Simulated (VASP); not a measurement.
# NbCrP: structure and properties in VASP, part 4 of 5

How well does r2SCAN reproduce what experiment finds for NbCrP? The cell is relaxed first, and properties follow on it. The start is a computed cell from the Materials Project.

VASP 6.6.1; r2SCAN, spin-polarised from a ferromagnetic start; plane waves and PAW (Nb_sv, Cr_pv, P).

Still holding for the runs below: The magnetic state follows from one typed start and may not be the lowest.

So far, moment of the cell, from the last line of the log (μB): step 2 (relaxing cell and atoms (r2SCAN)) 7.60. The relaxed cell has a, b, c = 6.266, 3.522, 7.397 Å (conventional setting).

**5. Band structure (r2SCAN)**

Levels along the symmetry lines show where the bands peak and cross; KPOINTS_OPT computes them in the converged potential.

Input file INCAR:

```
SYSTEM = NbCrP
PREC = Accurate
ENCUT = 400
EDIFF = 1E-06
NELM = 100
ISMEAR = 0
SIGMA = 0.05
LREAL = .FALSE.
ALGO = Normal
METAGGA = R2SCAN
LASPH = .TRUE.
NBANDS = 101
ISPIN = 2
MAGMOM = -0.094 -0.094 -0.094 -0.094 1.986 1.986 1.986 1.986 -0.051 -0.051 -0.051 -0.051
LMAXMIX = 4
LORBIT = 11
LWAVE = .FALSE.
LCHARG = .FALSE.
KPAR = 8
```

Input file POSCAR:

```
NbCrP
1.0
    6.2657720832      0.0000000000      0.0000000000
    0.0000000000      3.5223933373      0.0000000000
    0.0000000000      0.0000000000      7.3974006555
Nb Cr P
4 4 4
Direct
    0.5307473135      0.2500000000      0.8269098916
    0.0307473135      0.2500000000      0.6730901084
    0.9692526865      0.7500000000      0.3269098816
    0.4692526865      0.7500000000      0.1730901184
    0.3570116080      0.7500000000      0.5624390798
    0.1429883920      0.2500000000      0.0624390798
    0.8570116080      0.7500000000      0.9375609202
    0.6429883920      0.2500000000      0.4375609202
    0.2688433390      0.2500000000      0.3704867947
    0.7688433390      0.2500000000      0.1295132053
    0.7311566610      0.7500000000      0.6295132053
    0.2311566610      0.7500000000      0.8704867947
```

Input file KPOINTS:

```
Automatic mesh
0
Gamma
4 6 3
0 0 0
```

Input file KPOINTS_OPT:

```
Line mode
12
Line-mode
Reciprocal
  0.00000000   0.00000000   0.00000000 GAMMA
  0.00000000  -0.50000000   0.00000000 X

  0.00000000  -0.50000000   0.00000000 X
 -0.50000000  -0.50000000   0.00000000 S

 -0.50000000  -0.50000000   0.00000000 S
 -0.50000000   0.00000000   0.00000000 Y

 -0.50000000   0.00000000   0.00000000 Y
  0.00000000   0.00000000   0.00000000 GAMMA

  0.00000000   0.00000000   0.00000000 GAMMA
  0.00000000   0.00000000  -0.50000000 Z

  0.00000000   0.00000000  -0.50000000 Z
  0.00000000  -0.50000000  -0.50000000 U

  0.00000000  -0.50000000  -0.50000000 U
 -0.50000000  -0.50000000  -0.50000000 R

 -0.50000000  -0.50000000  -0.50000000 R
 -0.50000000   0.00000000  -0.50000000 T

 -0.50000000   0.00000000  -0.50000000 T
  0.00000000   0.00000000  -0.50000000 Z

 -0.50000000   0.00000000   0.00000000 Y
 -0.50000000   0.00000000  -0.50000000 T

  0.00000000  -0.50000000  -0.50000000 U
  0.00000000  -0.50000000   0.00000000 X

 -0.50000000  -0.50000000   0.00000000 S
 -0.50000000  -0.50000000  -0.50000000 R
```

PAW data sets: Nb_sv, Cr_pv and P (PBE family, release 64).

Started as:

```
mpirun -np 8 vasp_std
```

The program printed:

```text
[... set-up lines as in an earlier step ...]
 entering main loop
       N       E                     dE             d eps       ncg     rms          rms(c)
DAV:   1     0.129909414917E+04    0.12991E+04   -0.52375E+04  9792   0.111E+03
DAV:   2    -0.125218995630E+03   -0.14243E+04   -0.13487E+04  9696   0.437E+02
DAV:   3    -0.238341475773E+03   -0.11312E+03   -0.10519E+03 12960   0.121E+02
DAV:   4    -0.250434438212E+03   -0.12093E+02   -0.11643E+02 16056   0.305E+01
DAV:   5    -0.250912081106E+03   -0.47764E+00   -0.47223E+00 14488   0.555E+00    0.435E+01
DAV:   6    -0.221341056892E+03    0.29571E+02   -0.82080E+01 11307   0.526E+01    0.433E+01
DAV:   7    -0.205775485570E+03    0.15566E+02   -0.55934E+01 11839   0.457E+01    0.180E+01
DAV:   8    -0.204074732016E+03    0.17008E+01   -0.71936E+00 12411   0.108E+01    0.692E+00
DAV:   9    -0.204453604927E+03   -0.37887E+00   -0.11802E+00 13145   0.403E+00    0.431E+00
DAV:  10    -0.204583643272E+03   -0.13004E+00   -0.43860E-01 11723   0.291E+00    0.191E+00
DAV:  11    -0.204631111193E+03   -0.47468E-01   -0.10195E-01 11660   0.142E+00    0.118E+00
DAV:  12    -0.204639215689E+03   -0.81045E-02   -0.19413E-02 12840   0.454E-01    0.649E-01
DAV:  13    -0.204641152037E+03   -0.19363E-02   -0.39110E-03 11791   0.209E-01    0.322E-01
DAV:  14    -0.204641543146E+03   -0.39111E-03   -0.49588E-04 12992   0.837E-02    0.163E-01
DAV:  15    -0.204641649849E+03   -0.10670E-03   -0.24473E-04 12014   0.610E-02    0.566E-02
DAV:  16    -0.204641666161E+03   -0.16312E-04   -0.34253E-05 13176   0.220E-02    0.190E-02
DAV:  17    -0.204641649517E+03    0.16644E-04   -0.38452E-06 10414   0.759E-03    0.105E-02
DAV:  18    -0.204641652167E+03   -0.26498E-05   -0.14637E-06  6888   0.532E-03    0.467E-03
DAV:  19    -0.204641653173E+03   -0.10066E-05   -0.36626E-07  5737   0.264E-03    0.200E-03
DAV:  20    -0.204641653368E+03   -0.19484E-06   -0.91383E-08  5632   0.157E-03
   1 F= -.20464165E+03 E0= -.20463889E+03  d E =-.553608E-02  mag=     7.6044
 Start KPOINTS_OPT (optional k-point list driver)
k-point batch [1-24\144]
       N       E                     dE             ncg
DAV:   1     0.103926486002E+05   -0.52998E+05     9848
DAV:   2    -0.239914469117E+05   -0.34384E+05     9696
DAV:   3    -0.266469690757E+05   -0.26555E+04    12752
DAV:   4    -0.268753558312E+05   -0.22839E+03    15432
DAV:   5    -0.268850342793E+05   -0.96784E+01    14867
DAV:   6    -0.268853269167E+05   -0.29264E+00    14470
DAV:   7    -0.268853353205E+05   -0.84038E-02    14750
DAV:   8    -0.268853356809E+05   -0.36039E-03    14513
DAV:   9    -0.268853356955E+05   -0.14625E-04    11068
DAV:  10    -0.268853356964E+05   -0.92070E-06     9198
[...]
k-point batch [121-144\144]
       N       E                     dE             ncg
DAV:   1     0.103026388383E+05   -0.74516E+05     9864
DAV:   2    -0.240351342570E+05   -0.34338E+05     9696
DAV:   3    -0.266746911666E+05   -0.26396E+04    12760
DAV:   4    -0.268922573829E+05   -0.21757E+03    14888
DAV:   5    -0.269031482316E+05   -0.10891E+02    15480
DAV:   6    -0.269034289080E+05   -0.28068E+00    14267
DAV:   7    -0.269034366778E+05   -0.77698E-02    14736
DAV:   8    -0.269034370143E+05   -0.33647E-03    14166
DAV:   9    -0.269034370269E+05   -0.12649E-04    10993
DAV:  10    -0.269034370278E+05   -0.83322E-06     8824
```

It took 17 min on 8 MPI ranks of AMD EPYC 7R43, shared host; peak memory 6.4 GiB.

Parts of OUTCAR (step 5):

```text
   k-points           NKPTS =     24   k-points in BZ     NKDIM =     24   number of bands    NBANDS=    101

   NELECT =     120.0000    total number of electrons

 E-fermi :  12.1362

 spin component 1
 k-point     1 :       0.0000    0.0000    0.0000
  band No.  band energies     occupation
    ...
     59      11.1834      1.00000
     60      11.4188      1.00000
     61      11.5279      1.00000
     62      11.6007      1.00000
     63      11.8839      1.00000
     64      12.3376      0.00000
     65      12.5019      0.00000
     66      12.7701      0.00000
     67      12.9667      0.00000
     68      13.0409      0.00000
    ...

 k-point     2 :       0.2500    0.0000    0.0000
  band No.  band energies     occupation
    ...
     60      11.4736      1.00000
     61      11.6021      1.00000
     62      11.6319      1.00000
     63      12.0296      0.99871
     64      12.1176      0.70025
     65      12.2828      0.00002
     66      12.8059      0.00000
     67      12.9905      0.00000
     68      12.9949      0.00000
     69      13.5812      0.00000
    ...

  Total        0.0735667      0.0961607      0.0034272      0.0000000      0.0000000      0.0000000
  in kB        0.7219384      0.9436622      0.0336325      0.0000000      0.0000000      0.0000000
  external PRESSURE =       0.5664110 kB  Pullay stress =       0.0000000 kB

 POSITION                                       TOTAL-FORCE (eV/Angst)
 -----------------------------------------------------------------------------------
      3.32554      0.88060      6.11698         0.000939     -0.000000     -0.003497
      0.19266      0.88060      4.97912         0.000939     -0.000000      0.003497
      6.07312      2.64180      2.41828        -0.000939      0.000000     -0.003497
      2.94023      2.64180      1.28042        -0.000939     -0.000000      0.003497
      2.23695      2.64180      4.16059        -0.003285      0.000000      0.000853
      0.89593      0.88060      0.46189         0.003285      0.000000      0.000853
      5.36984      2.64180      6.93551        -0.003285     -0.000000     -0.000853
      4.02882      0.88060      3.23681         0.003285     -0.000000     -0.000853
      1.68451      0.88060      2.74064        -0.001963     -0.000000     -0.000934
      4.81740      0.88060      0.95806        -0.001963     -0.000000      0.000934
      4.58126      2.64180      4.65676         0.001963     -0.000000      0.000934
      1.44837      2.64180      6.43934         0.001963     -0.000000     -0.000934
 -----------------------------------------------------------------------------------
    total drift:                                0.000240      0.000000     -0.000184

  FREE ENERGIE OF THE ION-ELECTRON SYSTEM (eV)
  ---------------------------------------------------
  free  energy   TOTEN  =      -204.6416533682 eV

  energy  without entropy=     -204.6361172892  energy(sigma->0) =     -204.63888533

[... 10 parts as in an earlier step ...]

[... 12 further parts left out ...]
```

Spin-orbit coupling is off here; it would split degenerate levels.

Numbers from this step:

```yaml
scf_cycles: 20
bands: 101
pressure: 0.05664 GPa
```

Spin up. Electronic bands along the path, in eV, zero at the Fermi level; # counts the bands kept:

```csv
point,#29,#30,#31,#32,#33,#34,#35,#36
Γ,-0.61,-0.54,-0.25,0.20,0.37,0.63,0.83,0.90
X,-0.66,-0.66,-0.52,-0.52,0.91,0.91,1.06,1.06
S,-0.48,-0.48,-0.48,-0.48,1.34,1.34,1.34,1.34
Y,-0.62,-0.62,-0.29,-0.29,0.36,0.36,0.66,0.66
Γ,-0.61,-0.54,-0.25,0.20,0.37,0.63,0.83,0.90
Z,-0.14,-0.14,-0.03,-0.03,0.24,0.24,0.99,0.99
U,-0.97,-0.97,-0.83,-0.83,0.86,0.86,1.04,1.04
R,-0.48,-0.48,-0.48,-0.48,0.99,0.99,0.99,0.99
T,-0.29,-0.29,-0.13,-0.13,0.14,0.14,1.05,1.05
Z,-0.14,-0.14,-0.03,-0.03,0.24,0.24,0.99,0.99
jump to Y,-0.62,-0.62,-0.29,-0.29,0.36,0.36,0.66,0.66
T,-0.29,-0.29,-0.13,-0.13,0.14,0.14,1.05,1.05
jump to U,-0.97,-0.97,-0.83,-0.83,0.86,0.86,1.04,1.04
X,-0.66,-0.66,-0.52,-0.52,0.91,0.91,1.06,1.06
jump to S,-0.48,-0.48,-0.48,-0.48,1.34,1.34,1.34,1.34
R,-0.48,-0.48,-0.48,-0.48,0.99,0.99,0.99,0.99
```

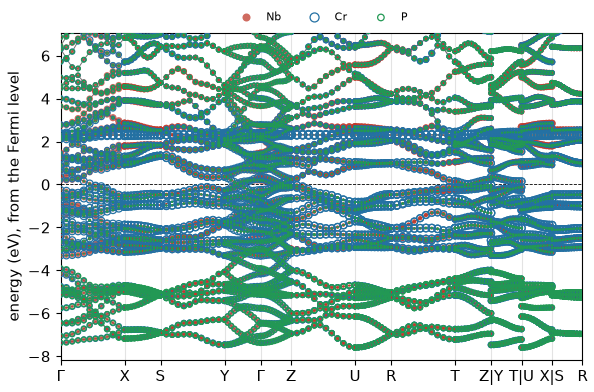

Electronic bands along the path; dots are coloured as in the legend, and their area grows with the weight.

Spin down. The electronic bands at the labelled points (eV, zero at the Fermi level; # counts the bands kept):

```csv
point,#21,#22,#23,#24,#25,#26,#27,#28
Γ,-1.20,-0.36,-0.15,-0.15,-0.12,0.01,0.59,0.76
X,-1.35,-1.35,-0.68,-0.68,0.72,0.72,1.02,1.02
S,-1.05,-1.05,-1.05,-1.05,1.31,1.31,1.31,1.31
Y,-1.20,-1.20,-0.35,-0.35,0.47,0.47,0.47,0.47
Γ,-1.20,-0.36,-0.15,-0.15,-0.12,0.01,0.59,0.76
Z,-1.02,-1.02,-0.71,-0.71,0.18,0.18,0.21,0.21
U,-0.51,-0.51,-0.36,-0.36,-0.18,-0.18,0.40,0.40
R,-0.99,-0.99,-0.99,-0.99,1.08,1.08,1.08,1.08
T,-1.11,-1.11,-0.58,-0.58,0.58,0.58,0.63,0.63
Z,-1.02,-1.02,-0.71,-0.71,0.18,0.18,0.21,0.21
jump to Y,-1.20,-1.20,-0.35,-0.35,0.47,0.47,0.47,0.47
T,-1.11,-1.11,-0.58,-0.58,0.58,0.58,0.63,0.63
jump to U,-0.51,-0.51,-0.36,-0.36,-0.18,-0.18,0.40,0.40
X,-1.35,-1.35,-0.68,-0.68,0.72,0.72,1.02,1.02
jump to S,-1.05,-1.05,-1.05,-1.05,1.31,1.31,1.31,1.31
R,-0.99,-0.99,-0.99,-0.99,1.08,1.08,1.08,1.08
```

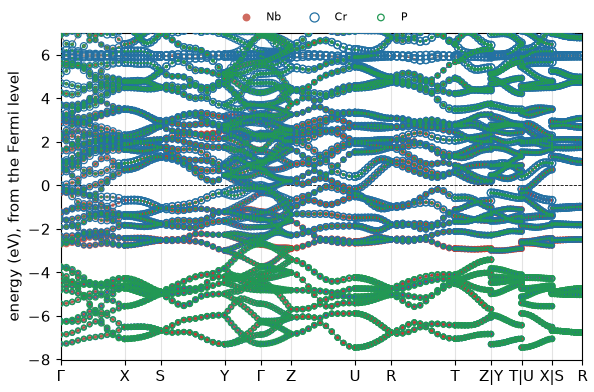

Electronic bands along the path; dots are coloured as in the legend, and their area grows with the weight.

There is no gap at this level.

**6. Density of states (r2SCAN)**

Here the states are counted by energy and projected on the atoms. The mesh is finer than in the run before.

INCAR, as its differences from that of step 5:

```diff
@@ -5,3 +5,3 @@
 NELM = 100
-ISMEAR = 0
+ISMEAR = -5
 SIGMA = 0.05
@@ -19 +19,2 @@
 KPAR = 8
+NEDOS = 2001
```

POSCAR is that of step 5.

Input file KPOINTS:

```
Automatic mesh
0
Gamma
6 9 5
0 0 0
```

Started as:

```
mpirun -np 8 vasp_std
```

The program printed:

```text
[... set-up lines as in an earlier step ...]
 entering main loop
       N       E                     dE             d eps       ncg     rms          rms(c)
DAV:   1     0.129452168028E+04    0.12945E+04   -0.52490E+04 24376   0.111E+03
DAV:   2    -0.126189198214E+03   -0.14207E+04   -0.13464E+04 24240   0.437E+02
DAV:   3    -0.238539339342E+03   -0.11235E+03   -0.10464E+03 32504   0.121E+02
DAV:   4    -0.250417624399E+03   -0.11878E+02   -0.11432E+02 40488   0.303E+01
DAV:   5    -0.250893985437E+03   -0.47636E+00   -0.47126E+00 35792   0.557E+00    0.436E+01
DAV:   6    -0.221724664691E+03    0.29169E+02   -0.83453E+01 27935   0.528E+01    0.437E+01
DAV:   7    -0.205715661076E+03    0.16009E+02   -0.57759E+01 29522   0.461E+01    0.179E+01
DAV:   8    -0.204070200691E+03    0.16455E+01   -0.73831E+00 31187   0.107E+01    0.697E+00
DAV:   9    -0.204451453714E+03   -0.38125E+00   -0.12048E+00 32569   0.403E+00    0.440E+00
DAV:  10    -0.204581065943E+03   -0.12961E+00   -0.46551E-01 29494   0.296E+00    0.190E+00
DAV:  11    -0.204629398314E+03   -0.48332E-01   -0.11001E-01 29031   0.145E+00    0.118E+00
DAV:  12    -0.204637128020E+03   -0.77297E-02   -0.21460E-02 31816   0.471E-01    0.640E-01
DAV:  13    -0.204638296921E+03   -0.11689E-02   -0.35681E-03 29600   0.200E-01    0.327E-01
DAV:  14    -0.204638295781E+03    0.11397E-05   -0.46773E-04 32608   0.821E-02    0.156E-01
DAV:  15    -0.204638305752E+03   -0.99712E-05   -0.28565E-04 30083   0.624E-02    0.548E-02
DAV:  16    -0.204638344370E+03   -0.38618E-04   -0.37684E-05 33008   0.228E-02    0.197E-02
DAV:  17    -0.204638323631E+03    0.20739E-04   -0.40260E-06 26286   0.780E-03    0.103E-02
DAV:  18    -0.204638308506E+03    0.15126E-04   -0.12053E-06 16392   0.502E-03    0.482E-03
DAV:  19    -0.204638305431E+03    0.30743E-05   -0.37412E-07 14504   0.264E-03    0.214E-03
DAV:  20    -0.204638309095E+03   -0.36642E-05   -0.95129E-08 14328   0.159E-03    0.902E-04
DAV:  21    -0.204638311056E+03   -0.19608E-05   -0.40229E-08 14112   0.942E-04    0.449E-04
DAV:  22    -0.204638310599E+03    0.45699E-06   -0.20188E-08 13961   0.691E-04
   1 F= -.20463831E+03 E0= -.20463831E+03  d E =0.000000E+00  mag=     7.6308
 -----------------------------------------------------------------------------
|                                                                             |
|           W    W    AA    RRRRR   N    N  II  N    N   GGGG   !!!           |
|           W    W   A  A   R    R  NN   N  II  NN   N  G    G  !!!           |
|           W    W  A    A  R    R  N N  N  II  N N  N  G       !!!           |
|           W WW W  AAAAAA  RRRRR   N  N N  II  N  N N  G  GGG   !            |
|           WW  WW  A    A  R   R   N   NN  II  N   NN  G    G                |
|           W    W  A    A  R    R  N    N  II  N    N   GGGG   !!!           |
|                                                                             |
|     Tetrahedron method does not include variations of the Fermi             |
|     occupations, so forces and stress will be inaccurate. We suggest        |
|     using a different smearing scheme ISMEAR = 1 or 2 for metals in         |
|     relaxations.                                                            |
|                                                                             |
 -----------------------------------------------------------------------------
```

It took 15 min on 8 MPI ranks; peak memory 7.2 GiB; 1.6 h of CPU time.

Parts of OUTCAR (step 6):

```text
   k-points           NKPTS =     60   k-points in BZ     NKDIM =     60   number of bands    NBANDS=    101

   NELECT =     120.0000    total number of electrons

 E-fermi :  12.1430

 spin component 1
 k-point     1 :       0.0000    0.0000    0.0000
  band No.  band energies     occupation
    ...
     59      11.1851      1.00000
     60      11.4170      1.00000
     61      11.5279      1.00000
     62      11.6038      1.00000
     63      11.8841      1.00000
     64      12.3338     -0.02945
     65      12.5019      0.00000
     66      12.7684      0.00000
     67      12.9691      0.00000
     68      13.0377      0.00000
    ...

 k-point     2 :       0.1667    0.0000    0.0000
  band No.  band energies     occupation
    ...
     59      11.2220      1.00000
     60      11.4502      1.00000
     61      11.5262      1.00000
     62      11.7388      1.00000
     63      11.8878      1.00000
     64      12.2694     -0.02329
     65      12.3170      0.00000
     66      12.7954      0.00000
     67      13.0282      0.00000
     68      13.1952      0.00000
    ...

  Total        0.1578538      0.1726680     -0.1265189      0.0000000      0.0000000      0.0000000
  in kB        1.5490809      1.6944583     -1.2415794      0.0000000      0.0000000      0.0000000
  external PRESSURE =       0.6673199 kB  Pullay stress =       0.0000000 kB

 POSITION                                       TOTAL-FORCE (eV/Angst)
 -----------------------------------------------------------------------------------
      3.32554      0.88060      6.11698        -0.006037     -0.000000     -0.035542
      0.19266      0.88060      4.97912        -0.006037      0.000000      0.035542
      6.07312      2.64180      2.41828         0.006037     -0.000000     -0.035542
      2.94023      2.64180      1.28042         0.006037      0.000000      0.035542
      2.23695      2.64180      4.16059         0.020172     -0.000000     -0.035205
      0.89593      0.88060      0.46189        -0.020172      0.000000     -0.035205
      5.36984      2.64180      6.93551         0.020172     -0.000000      0.035205
      4.02882      0.88060      3.23681        -0.020172      0.000000      0.035205
      1.68451      0.88060      2.74064         0.005835     -0.000000     -0.012226
      4.81740      0.88060      0.95806         0.005835     -0.000000      0.012226
      4.58126      2.64180      4.65676        -0.005835     -0.000000      0.012226
      1.44837      2.64180      6.43934        -0.005835      0.000000     -0.012226
 -----------------------------------------------------------------------------------
    total drift:                                0.000240      0.000000     -0.000184

  FREE ENERGIE OF THE ION-ELECTRON SYSTEM (eV)
  ---------------------------------------------------
  free  energy   TOTEN  =      -204.6383105992 eV

  energy  without entropy=     -204.6383105992  energy(sigma->0) =     -204.63831060

 magnetization (x)
# of ion       s       p       d       tot
------------------------------------------
    1       -0.005  -0.001  -0.083  -0.089
    2       -0.005  -0.001  -0.083  -0.089
    3       -0.005  -0.001  -0.083  -0.089
    4       -0.005  -0.001  -0.083  -0.089
    5        0.031   0.036   1.919   1.986
    6        0.031   0.036   1.919   1.986
    7        0.031   0.036   1.919   1.986
    8        0.031   0.036   1.919   1.986
    9       -0.009  -0.042   0.000  -0.051
   10       -0.009  -0.042   0.000  -0.051
   11       -0.009  -0.042   0.000  -0.051
   12       -0.009  -0.042   0.000  -0.051
--------------------------------------------------
tot          0.067  -0.027   7.344   7.384

[... 7 parts as in an earlier step ...]

[... 14 further parts left out ...]
```

With tetrahedra the forces and stress of a metal are not exact derivatives of the energy.

This step gave:

```yaml
scf_cycles: 22
irreducible_k_points: 60
free_energy_toten: -204.6383 eV
pressure: 0.06673 GPa
moment_of_the_cell_from_the_last_line_of_the_log: 7.631 μB
dos_at_the_fermi_level: 3.563 states/eV/cell
```

The density of states has structure finer than the step of the table below, so its rows give means over 1 eV, whole bins alone (the curve runs from -12.0 to 1.21 eV). Peaks (eV: height): total up -5.0: 9.51, -3.0: 13.3, -2.7: 12.7, -0.9: 12.5; total down -4.8: 7.97, -4.4: 7.19, -2.6: 8.36, -2.4: 7.53; Cr d up -2.7: 5.16, -2.0: 4.90, -0.9: 8.95, -0.7: 6.11; Cr d down -1.9: 2.05, -1.5: 2.27, -0.9: 2.79, -0.5: 1.63; Nb d up -3.0: 2.92, -2.7: 2.62, -0.4: 1.33, 1.1: 2.72.

States under -12.0 eV and over 1.2 eV are left out. Table of density of states by energy, zero at the Fermi level; means over each step; 7 of 14 lines; values in states/eV/cell:

```csv
energy (eV),total up,total down,Cr d up,Cr d down,Nb d up,Nb d down,P p up
-9,0,0,0,0,0,0,0
-8,0.00706,0,2.6e-4,0,5.4e-4,0,0.00138
-7,2.91,2.16,0.239,0.0984,0.216,0.179,0.576
-6,2.48,2.30,0.336,0.162,0.239,0.228,0.537
-5,5.99,5.10,1.12,0.457,0.660,0.702,1.43
-4,0.606,2.40,0.122,0.302,0.0777,0.302,0.134
-3,6.02,1.95,2.31,0.257,1.28,0.700,0.135
-2,5.24,4.92,2.88,1.21,0.814,1.52,0.0750
-1,6.04,4.27,3.92,1.78,0.872,1.09,0.0762
0,3.35,2.55,1.87,1.08,0.774,0.699,0.0496
```

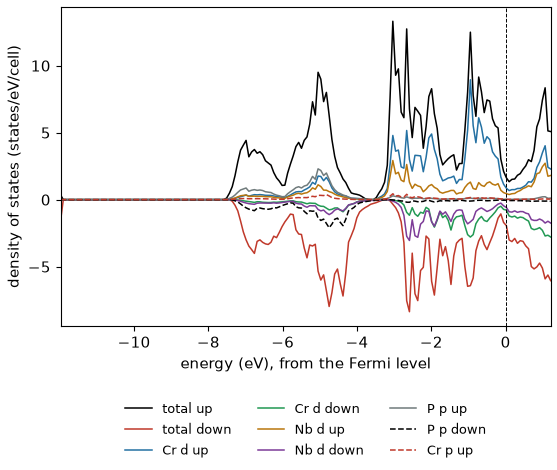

Density of states against energy. Down spins are drawn negative.

The finer mesh and the other smearing move the Fermi level by +0.01 eV from the 4×6×3 run, a small shift, which tests the Fermi level alone. Of the states within 0.3 eV of the Fermi level, the largest shares in the PAW spheres are Cr d 49 % and Nb d 26 %. The rest lies in smaller channels or between the spheres.

[end of part 4 of 5]

[Lines on the potential files, build, host, timing and source positions are cut from VASP's logs without a mark.]

[Logs are printed without paths, hosts, clocks, repeated set-up lines and the standing remarks that a program may print on its own settings, such as how far it seeks lower states.]

[Hosts, paths, dates, database ids (printed as entryN), source tags and the programs' standing remarks are cut or masked in the printed files.]

[A measured line is paired with the nearest computed mode of its activity, which favours agreement.]

[In band tables of VASP the shares of atoms and orbitals are scaled to a sum of 1 inside the atoms' spheres.]
